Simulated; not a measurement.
# Where V_P puts its levels in the gap of BP (F-43m), part 2 of 2

Aim: at which Fermi levels does V_P in BP (F-43m) change its charge? The model is a cell of 54 host atoms with 1 P taken out.

Place-levels on r2SCAN runs: charge-transition levels and formation energies with image-charge correction and potential alignment at the atomic sites; PAW set soft_1.

So far: The structure; What was run first.

## Step 3: Levels against the band edges, r2SCAN

A charged cell interacts with its images and the background, and its potential has another zero than the host's. place-levels removes the first by a point-charge model, screened by the static dielectric constant since the ions have relaxed around the charge, and the second by comparing potentials at atoms far from the defect.

The host is a run of the defect-free crystal in the same cutoffs, grids and k-points, so that basis and sampling errors cancel in part in the differences. The host is run in a cell of 2 atoms on a matching mesh. Its band edges are searched through the zone by a band path, so the gap is smaller than, or equal to, that on the mesh. Chemical potentials are energies per atom of P (black phosphorus), run with the same functional and cutoff.

The input, levels.point.yaml:

```yaml
host:
  run: host.point.run
states: [qm1.point.run, q0_M1.point.run, qp1.point.run, qp2_M1.point.run, qp3.point.run, qm1_M2.point.run, qp1_M2.point.run, qp3_M2.point.run]
geometry_from:
  qm1.point.run: qm1.relax.run
  q0_M1.point.run: q0_M1.relax.run
  qp1.point.run: qp1.relax.run
  qp2_M1.point.run: qp2_M1.relax.run
  qp3.point.run: qp3.relax.run
  qm1_M2.point.run: qm1_M2.relax.run
  qp1_M2.point.run: qp1_M2.relax.run
  qp3_M2.point.run: qp3_M2.relax.run
  host.point.run: host.relax.run
chemical_potentials:
  P:
    energy: -759.166194
    dataset: "<sha256 of the dataset>"
epsilon: 9.31
static_epsilon: 9.42
vertical:
  - { from: qm1.point.run, to: qm1.point_neutral.run }
  - { from: qp1.point.run, to: qp1.point_neutral.run }
  - { from: qp2_M1.point.run, to: qp2_M1.point_neutral.run }
  - { from: qp3.point.run, to: qp3.point_neutral.run }
  - { from: qm1_M2.point.run, to: qm1_M2.point_neutral.run }
  - { from: qp1_M2.point.run, to: qp1_M2.point_neutral.run }
  - { from: qp3_M2.point.run, to: qp3_M2.point_neutral.run }
```

Command:

```bash
$ dft place-levels levels.point.yaml -- --threads 4 --pin off --max-ram 7536MiB
```

The log of the run:

```text
[... repeated set-up lines and file paths are left out, and long positions are rounded to six places ...]
(+3/+2) 0.000 eV above the valence edge (-1.008 eV without the band-filling correction), 1.525 eV under the conduction edge; not on the lower envelope
(+2/+1) 0.192 eV beneath the valence edge (-0.499 eV without the band-filling correction), in the valence band; not on the lower envelope
(+1/0) 0.752 eV above the valence edge, 0.773 eV under the conduction edge
(0/-1) 1.469 eV above the valence edge, 0.056 eV under the conduction edge
(+3/+1) 0.096 eV beneath the valence edge (-0.753 eV without the band-filling correction), in the valence band: charges between them are lowest nowhere
formation energy of charge +3: +5.195 eV with the Fermi level at the valence edge
formation energy of charge +2: +5.195 eV with the Fermi level at the valence edge
formation energy of charge +1: +5.002 eV with the Fermi level at the valence edge
formation energy of charge 0: +5.754 eV with the Fermi level at the valence edge
formation energy of charge -1: +7.224 eV with the Fermi level at the valence edge
vertical -1 to 0: no energy, since no alignment is typed
  the change from vertical[0].from (qm1.point.run) to vertical[0].to (qm1.point_neutral.run): by its potential at epsilon 9.31 it stands at 0.285 0.619 0.618, with an rms radius of about 2.5 Å (1.4 1.4 1.4 Å across the planes of the cell's vectors); [...]
vertical +1 to 0: no energy, since no alignment is typed
  the change from vertical[1].from (qp1.point.run) to vertical[1].to (qp1.point_neutral.run): by its potential at epsilon 9.31 it stands at 0.289 0.621 0.622, with an rms radius of about 2.3 Å (1.3 1.3 1.3 Å across the planes of the cell's vectors); [...]
vertical +2 to 0: no energy, since no alignment is typed
  the change from vertical[2].from (qp2_M1.point.run) to vertical[2].to (qp2_M1.point_neutral.run): by its potential at epsilon 9.31 it stands at 0.286 0.619 0.618, with an rms radius of about 2.1 Å (1.2 1.2 1.2 Å across the planes of the cell's vectors); [...]
vertical +3 to 0: no energy, since no alignment is typed
  the change from vertical[3].from (qp3.point.run) to vertical[3].to (qp3.point_neutral.run): by its potential at epsilon 9.31 it stands at 0.288 0.621 0.620, with an rms radius of about 2.6 Å (1.5 1.5 1.5 Å across the planes of the cell's vectors); [...]
vertical -1 to 0: no energy, since no alignment is typed
  the change from vertical[4].from (qm1_M2.point.run) to vertical[4].to (qm1_M2.point_neutral.run): by its potential at epsilon 9.31 it stands at 0.290 0.650 0.624, with an rms radius of about 2.4 Å (1.6 1.0 1.6 Å across the planes of the cell's vectors); [...]
vertical +1 to 0: no energy, since no alignment is typed
  the change from vertical[5].from (qp1_M2.point.run) to vertical[5].to (qp1_M2.point_neutral.run): by its potential at epsilon 9.31 it stands at 0.281 0.613 0.616, with an rms radius of about 1.8 Å (1.1 1.1 1.1 Å across the planes of the cell's vectors); [...]
vertical +3 to 0: no energy, since no alignment is typed
  the change from vertical[6].from (qp3_M2.point.run) to vertical[6].to (qp3_M2.point_neutral.run): by its potential at epsilon 9.31 it stands at 0.283 0.615 0.618, with an rms radius of about 3.1 Å (1.8 1.8 1.8 Å across the planes of the cell's vectors); [...]
  edges by r2scan, gap 1.525 eV; the host is sampled to repeats of 19.82 Å
  the defect's cells are sampled to repeats of 19.82 Å, like sampling
  charge +3: -24006.5782 eV with its correction of +0.526 eV, at epsilon 9.42, aligned at sites: -0.5746 eV, mean over 19 atomic sites at or beyond 4.96 Å from the defect at [0.2500, 0.5833, 0.5833], with +0.000000 for the charge's moments and without [...]
  charge +2: -23999.5363 eV with its correction of +0.020 eV, at epsilon 9.42, aligned at sites: -0.4898 eV, mean over 19 atomic sites at or beyond 4.96 Å from the defect at [0.2500, 0.5833, 0.5833], with +0.000000 for the charge's moments and without [...]
  charge +1: -23991.9855 eV with its correction of -0.201 eV, at epsilon 9.42, aligned at sites: -0.4505 eV, mean over 19 atomic sites at or beyond 4.96 Å from the defect at [0.2500, 0.5833, 0.5833], with +0.000000 for the charge's moments and without [...]
  charge 0: +0.000 eV for its dipole among its images, +0.000 omitted
  charge -1: -23973.6648 eV with its correction of +0.575 eV, at epsilon 9.42, aligned at sites: -0.3249 eV, mean over 19 atomic sites at or beyond 4.96 Å from the defect at [0.2500, 0.5833, 0.5833], with +0.000000 for the charge's moments and without [...]
  charge +3: states[7] (qp3_M2.point.run) stands 0.302 eV higher, with a moment of 2.00 μB against 0.00
  charge +1: states[6] (qp1_M2.point.run) stands 0.551 eV higher, with a moment of 2.00 μB against 0.00
  charge -1: states[0] (qm1.point.run) stands 0.049 eV higher, with a moment of 0.00 μB against 2.00
  of states[4] (qp3.point.run): it parts from the run at its places by a charge that spreads by about 1.5 Å along one vector (1.4 Å or more is wide), by its potential at epsilon 9.31, taken for that of held ions (one typed too small widens it), where the cell [...]
  of states[3] (qp2_M1.point.run): it parts from the run that its charge is read beside by 2 carriers, of which the mean alone is read, by its potential at epsilon 9.31, taken for that of held ions (one typed too small widens it): that is narrow, but one of [...]
  of states[2] (qp1.point.run): its alignment with the host at atomic sites is doubtful: the mean over the far sites moves by -0.1537 eV from their farther parts to their nearer, more than 0.05 eV. [...]
  of states[1] (q0_M1.point.run): stability_check_not_made
  of states[5] (qm1_M2.point.run): it parts from the run at its places by a charge that spreads by about 1.6 Å along one vector (1.4 Å or more is wide), by its potential at epsilon 9.31, taken for that of held ions (one typed too small widens it), where the [...]
  of states[7] (qp3_M2.point.run): it parts from the run at its places by a charge that spreads by about 1.8 Å along one vector (1.4 Å or more is wide), by its potential at epsilon 9.31, taken for that of held ions (one typed too small widens it), where the [...]
  of states[6] (qp1_M2.point.run): its alignment with the host at atomic sites is doubtful: the mean over the far sites moves by -0.1291 eV from their farther parts to their nearer, more than 0.05 eV. [...]
  of states[0] (qm1.point.run): it parts from the run at its places by a charge that spreads by about 1.4 Å along one vector (1.4 Å or more is wide), by its potential at epsilon 9.31, taken for that of held ions (one typed too small widens it), where the cell [...]
  of vertical[0].from (qm1.point.run): it parts from the run at its places by a charge that spreads by about 1.4 Å along one vector (1.4 Å or more is wide), by its potential at epsilon 9.31, taken for that of held ions (one typed too small widens it), where [...]
  of vertical[0].to (qm1.point_neutral.run): stability_check_not_made
  of vertical[1].to (qp1.point_neutral.run): stability_check_not_made
  of vertical[2].from (qp2_M1.point.run): stability_check_not_made; [...]
  of vertical[2].to (qp2_M1.point_neutral.run): stability_check_not_made
  of vertical[3].from (qp3.point.run): it parts from the run at its places by a charge that spreads by about 1.5 Å along one vector (1.4 Å or more is wide), by its potential at epsilon 9.31, taken for that of held ions (one typed too small widens it), where [...]
  of vertical[3].to (qp3.point_neutral.run): stability_check_not_made
  of vertical[4].from (qm1_M2.point.run): stability_check_not_made; [...]
  of vertical[4].to (qm1_M2.point_neutral.run): it set out from the moments of a save, which an earlier run chose (saved_moments_taken); seeded_moment_not_kept; stability_check_not_made
  of vertical[5].from (qp1_M2.point.run): its moments are held at its close (magnetization.spin_locking), by a field of 0.404 eV a Bohr magneton, and its energy and levels are of the state that this holds: a run that lets them go can end lower; [...]
  of vertical[5].to (qp1_M2.point_neutral.run): stability_check_not_made
  of vertical[6].from (qp3_M2.point.run): its moments are held at its close (magnetization.spin_locking), by a field of 0.220 eV a Bohr magneton, and its energy and levels are of the state that this holds: a run that lets them go can end lower; [...]
  of vertical[6].to (qp3_M2.point_neutral.run): stability_check_not_made
```

It took 1 s on 4 threads of Arm Neoverse V1, shared host.

Levels between the charges placed, in eV above the valence top:

|  | gap (eV) | (+3/+2) | (+2/+1) | (+1/0) | (0/−1) |
| --- | --- | --- | --- | --- | --- |
| r2SCAN | 1.53 | 0.00 | -0.19 | 0.75 | 1.47 |

Corrections by state:

| charge | moment (μB) | image terms and alignment (eV) | band filling (eV) | ε used | over the lowest of its charge, as the program ranks them, band filling apart (eV) |
| --- | --- | --- | --- | --- | --- |
| +3 | 0.0 | 0.526 | -1.314 | 9.42 | 0.000 |
| +2 | 1.0 | 0.020 | -0.306 | 9.42 | 0.000 |
| +1 | 0.0 | -0.201 | - | 9.42 | 0.000 |
| 0 | 1.0 | 0.000 | - | - | 0.000 |
| −1 | 2.0 | 0.575 | - | 9.42 | 0.000 |
| +3 | 2.0 | 0.398 | - | 9.42 | 0.302 |
| +1 | 2.0 | -0.186 | - | 9.42 | 0.551 |
| −1 | 0.0 | 0.595 | - | 9.42 | 0.049 |

The charged structures listed were also run neutral, and place-levels reads from each pair, by the potential or the spins, how wide the charge is by which they differ; that can be the carrier of either run.

| charge | rms radius (Å) | spread where it is widest against the cell (Å) | wide from (Å) | reading |
| --- | --- | --- | --- | --- |
| +3 | 2.6 | 1.52 | 1.40 | wide |
| +2 | 2.1 | 1.24 | 1.40 | narrow |
| +1 | 2.3 | 1.32 | 1.40 | narrow |
| −1 | 2.4 | 1.58 | 1.40 | wide |

The neutral runs of these pairs need not share the spin of the lowest neutral state, and very wide values only mean spread over the cell.

From the program's caveats on the states, each cut to its opening words:

- charge +3: it parts from the run at its places by a charge that spreads by about 1.5 Å along one vector (1.4 Å or more is wide), by its potential at epsilon 9.31, taken [...]
- charge +3: a band-filling correction moves a carrier to the host's band edge, which changes its energy by -1.314 eV
- charge +3: its alignment with the host at atomic sites is doubtful: the mean over the far sites moves by -0.2128 eV from their farther parts to their nearer, more than [...]
- charge +2 (1 μB): it parts from the run that its charge is read beside by 2 carriers, of which the mean alone is read, by its potential at epsilon 9.31, taken for that of held [...]
- charge +2 (1 μB): a band-filling correction moves a carrier to the host's band edge, which changes its energy by -0.306 eV
- charge +2 (1 μB): its alignment with the host at atomic sites is doubtful: the mean over the far sites moves by -0.2394 eV from their farther parts to their nearer, more than [...]
- charge +2 (1 μB), 0 (1 μB), −1 (2 μB), +3 (2 μB), +1 (2 μB): flagged: stability check not made
- charge +1: its alignment with the host at atomic sites is doubtful: the mean over the far sites moves by -0.1537 eV from their farther parts to their nearer, more than [...]
- charge −1 (2 μB): it parts from the run at its places by a charge that spreads by about 1.6 Å along one vector (1.4 Å or more is wide), by its potential at epsilon 9.31, taken [...]
- charge −1 (2 μB): its alignment with the host at atomic sites is doubtful: the mean over the far sites moves by +0.1022 eV from their farther parts to their nearer, more than [...]
- charge +3 (2 μB): it parts from the run at its places by a charge that spreads by about 1.8 Å along one vector (1.4 Å or more is wide), by its potential at epsilon 9.31, taken [...]
- charge +3 (2 μB): its alignment with the host at atomic sites is doubtful: the mean over the far sites moves by -0.1387 eV from their farther parts to their nearer, more than [...]
- charge +3 (2 μB): its moments are held at its close (magnetization.spin_locking), by a field of 0.220 eV a Bohr magneton, and its energy and levels are of the state that this [...]
- charge +3 (2 μB): filled levels lie above empty ones at the fixed electron count

The host's formation energy from the elements is -0.438 eV per atom at this strain; it sets how far the chemical potentials can move.

Limit set by the element alone; other compounds of these elements are not counted. Chemical potentials from the elements' reference states: B 0.00 eV, P -0.88 eV. Formation energy by charge state (B-rich; gap 1.53 eV):

| charge | at valence top (eV) | at conduction bottom (eV) | correction included (eV) |
| --- | --- | --- | --- |
| +3 | 4.32 | 8.89 | -0.79 |
| +2 | 4.32 | 7.37 | -0.29 |
| +1 | 4.13 | 5.65 | -0.20 |
| 0 | 4.88 | 4.88 | 0.00 |
| −1 | 6.35 | 4.82 | 0.57 |

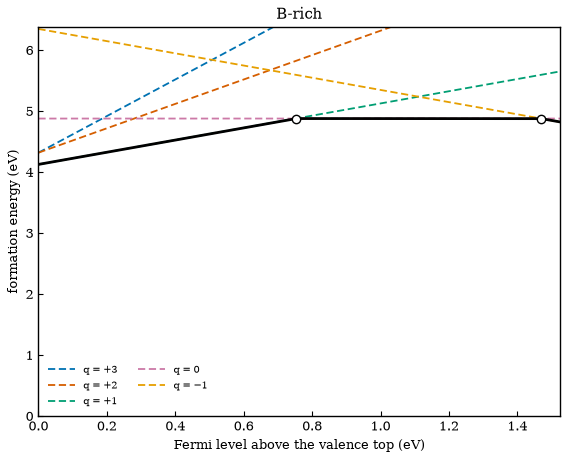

Formation energy against Fermi level; the thick line follows the lowest charge state and circles mark the transition levels.

Limit set by the element alone; other compounds of these elements are not counted. Chemical potentials from the elements' reference states: P 0.00 eV, B -0.88 eV. Formation energies (P-rich), with the Fermi level at the valence top and at the conduction bottom (gap 1.53 eV):

| charge | at valence top (eV) | at conduction bottom (eV) | correction included (eV) |
| --- | --- | --- | --- |
| +3 | 5.19 | 9.77 | -0.79 |
| +2 | 5.19 | 8.25 | -0.29 |
| +1 | 5.00 | 6.53 | -0.20 |
| 0 | 5.75 | 5.75 | 0.00 |
| −1 | 7.22 | 5.70 | 0.57 |

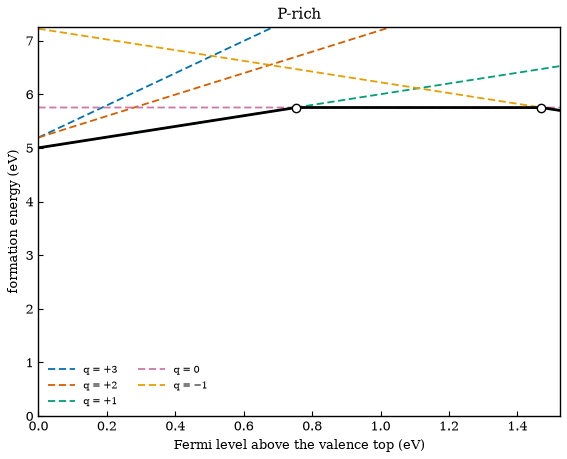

Formation energy against Fermi level; the thick line follows the lowest charge state and circles mark the transition levels.

## Step 4: What came out

```json
{
 "gap of the host": "1.53 eV (r2SCAN)",
 "level (plus 3/plus 2)": "0.00 eV above the valence top, not a change between lowest states (-1.01 eV above the valence top without the band-filling term)",
 "level (plus 2/plus 1)": "0.19 eV below the valence top, not a change between lowest states (-0.50 eV above the valence top without the band-filling term)",
 "level (plus 1/0)": "0.75 eV above the valence top",
 "level (0/minus 1)": "1.47 eV above the valence top",
 "lowest of the charges placed, just above the valence top (0.02 eV)": "+1",
 "lowest of the charges placed, just below the conduction bottom (0.02 eV)": "−1",
 "lowest formation energy at mid-gap of the charges run, B-rich": "4.88 eV",
 "lowest formation energy at mid-gap of the charges run, P-rich": "5.75 eV"
}
```

**Reading.** Of the charges placed (−1, 0, +1, +2 and +3), the lowest changes at 0.75 eV (+1/0) and 1.47 eV (0/−1) above the valence top, in a gap of 1.53 eV. (0/−1) lies nearer to a band edge than the share of the finite-size correction in it (0.57 eV), and that correction holds for a localised charge alone. (0/−1) lies 0.06 eV from a band edge, less than the doubt on such levels. Charges below −1 were not placed, so these runs say nothing of levels that involve them. States placed: +3 at 0 μB and 2 μB; +2 at 1 μB; +1 at 0 μB and 2 μB; 0 at 1 μB; −1 at 2 μB and 0 μB. Other spin states or structures, where not listed, weren't placed. The program finds carriers beyond a band edge of the host and adds a band-filling term at charge +2 (-0.31 eV) and +3 (-1.31 eV); steps to such a charge show no bound level, and a defect level inside a band would be read the same way. The program doubts the alignment of potentials for at least one state, a sign that the cell is small. Keep in mind: r2SCAN makes the gap too small and tends to spread out bound carriers.

[Logs are printed without paths, hosts, clocks, repeated set-up lines and the standing remarks that a program may print on its own settings, such as how far it seeks lower states.]

[Hosts, paths, dates, database ids (printed as entryN), source tags and the programs' standing remarks are cut or masked in the printed files.]

[Where a table of states has a column of steps, it counts the stored structures, which are thinned; the runs took as many ionic steps or more.]

[A defect's name tells the site on which it was built; relaxed atoms can leave that site.]

[For some hosts the program warned that the k-mesh of the response run may be too coarse for force constants and the static dielectric constant; such warnings are not shown here.]
